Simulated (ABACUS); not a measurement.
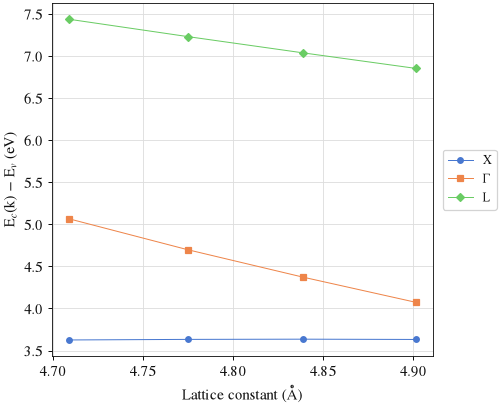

Lowest conduction level at each named k point, counted from the valence-band top at Γ.

System: rocksalt CaO, space group Fm-3m, 2 atoms in the primitive cell. The cell is scaled uniformly. ABACUS 3.10.1; M06-L, SG15 ONCV 1.2 PBE, no spin polarisation, no spin-orbit coupling, 6×6×6 k mesh, 1320 eV cutoff, Fermi-Dirac smearing of 0.05 eV.

> How does each level move from a = 4.709 Å to a = 4.901 Å?

X stays within 0.01 eV, Γ falls by 1.00 eV and L falls by 0.59 eV.

> What are the deformation potentials dE/d ln V?

Straight lines against ln V have slopes of +0.1 eV at X, −8.3 eV at Γ and −4.9 eV at L.

> Which of these conduction levels is lowest, and does that change?

The lowest is the one at X, over the whole range, so among these points the gap stays indirect.

The values:
| cell | X (eV) | Γ (eV) | L (eV) |
| --- | --- | --- | --- |
| a = 4.709 Å | 3.63 | 5.07 | 7.44 |
| a = 4.775 Å | 3.63 | 4.70 | 7.23 |
| a = 4.839 Å | 3.64 | 4.37 | 7.04 |
| a = 4.901 Å | 3.63 | 4.07 | 6.85 |

The potentials were made for another functional. The cell is a database's computed one.

Time and hardware: 4 timed runs behind this (M06-L equation of state; inputs of 2 atoms) needed 13 to 23 s of wall time each, on 4 MPI ranks of Intel Xeon Platinum 8375C (Ice Lake). Launch command: `OMP_NUM_THREADS=1 mpirun -np 4 abacus > log`. The hosts were shared, so the times are rough.
